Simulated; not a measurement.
# K₃As seen along its three axes

K₃As (space group P6₃/mmc, No. 194), a = 5.861 Å and c = 10.381 Å. This is the relaxed structure, by PBE.

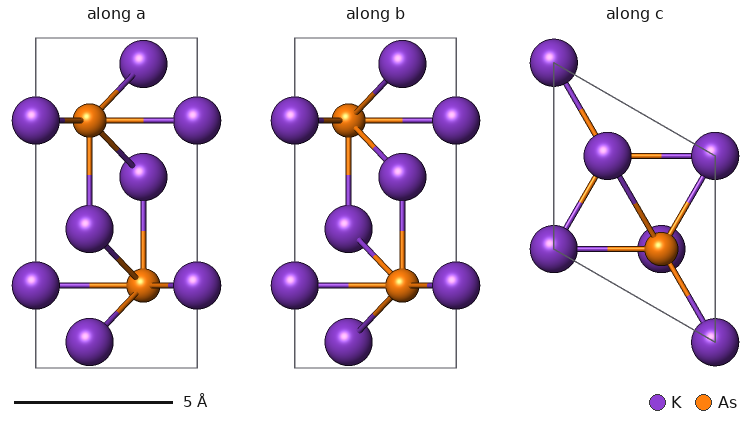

Down c the outline of the cell is a rhombus with angles of 60° and 120°, 5.86 Å on a side. The other two views show the cell's height c = 10.38 Å.

Atoms that lie behind one another merge in such a view: the 14 balls drawn show at 10 places down a, 10 places down b and 6 places down c.

The run (cell relaxation, PBE, K3As, 8 atoms, k-mesh 6×6×4, cutoff 420 eV) took 28 s on 4 threads of Arm Neoverse V1, shared host.
